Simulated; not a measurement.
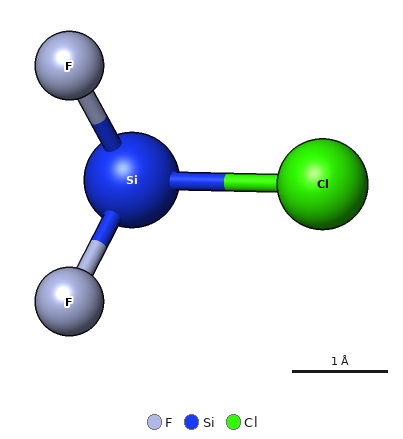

The structure (ball-and-stick view, seen at a tilt). Bond lengths as drawn: Cl–Si 2.26 Å and F–Si 1.66 Å.

# SiClF2 (charge −1): single-point calculation

SiClF2, charge −1, computed with RKS r2SCAN-D4/def2-TZVPPD.

The geometry comes from this level: PBE0-D4/def2-TZVPD.

The input
```yaml
crystal:
  periodic: [false, false, false]
  atoms:
    - {symbol: F, position_ang: [0.233615, -0.644736, 1.134040]}
    - {symbol: Si, position_ang: [1.088938, 0.031936, -0.113402]}
    - {symbol: F, position_ang: [1.937641, 1.132039, 0.789406]}
    - {symbol: Cl, position_ang: [-0.528534, 1.452275, -0.786719]}
basis:
  gaussian: {orbitals: "def2-TZVPPD.json"}
total_charge: -1
hamiltonian: {xc: r2scan, dispersion: d4}
```

Machine: 2 threads of Arm Neoverse V1, 23 GiB of memory available, shared host.

Launch command:
```bash
dft run in.yaml --threads 2 --pin off --events-out ev --progress --plain --max-ram 4352MiB
```

Log
```
Functional definition: r2SCAN
  name "r2SCAN"
  cite "Furness, Kaplan, Ning, Perdew & Sun, J. Phys. Chem. Lett. 11, 8208 (2020) doi:10.1021/acs.jpclett.0c02405"
  cite "Furness, Kaplan, Ning, Perdew & Sun, J. Phys. Chem. Lett. 11, 9248 (2020) doi:10.1021/acs.jpclett.0c03077"
  parent r2scan
  parameter k0 = 0.174
  parameter k1 = 0.065
  parameter a1 = 4.9479
  exchange = r2scan_x(k0 = k0, k1 = k1, a1 = a1)
  correlation = r2scan_c
1023 factors; their error is unknown
mean field evaluation 1: about -25839.2036 eV, gradient 1.2e1 eV
mean field evaluation 2: about -25839.0767 eV, gradient 1.5e1 eV
mean field evaluation 4: about -25839.5020 eV, gradient 1.0e0 eV
mean field evaluation 8: about -25839.4889 eV, gradient 3.1e-2 eV
mean field evaluation 16: about -25839.4889 eV, gradient 4.4e-5 eV
mean field -25839.48889103 eV, -949.5837021105 hartree, gradient 4.4e-5 eV, S^2 0.000000; 0 other end points of the search recorded, 0 dependent functions left out
reference -25839.48890784 eV, -949.5837027286 hartree; 25, 25 occupied and 154, 154 virtual orbitals, 1023 factors
Total energy: -25839.51111487 eV, -949.5845188218 hartree
```

Summary

```json
{"quantity": "outcome", "value": "converged"}
{"quantity": "total energy", "value": "−25839.5111 eV"}
{"quantity": "mean-field energy", "value": "−25839.4889 eV"}
{"quantity": "dispersion energy", "value": "−0.0222 eV"}
{"quantity": "SCF solution under orbital rotations", "value": "stable"}
{"quantity": "wall time", "value": "4.1 s (CPU time 7.8 s)"}
{"quantity": "peak memory", "value": "0.22 GiB"}
```
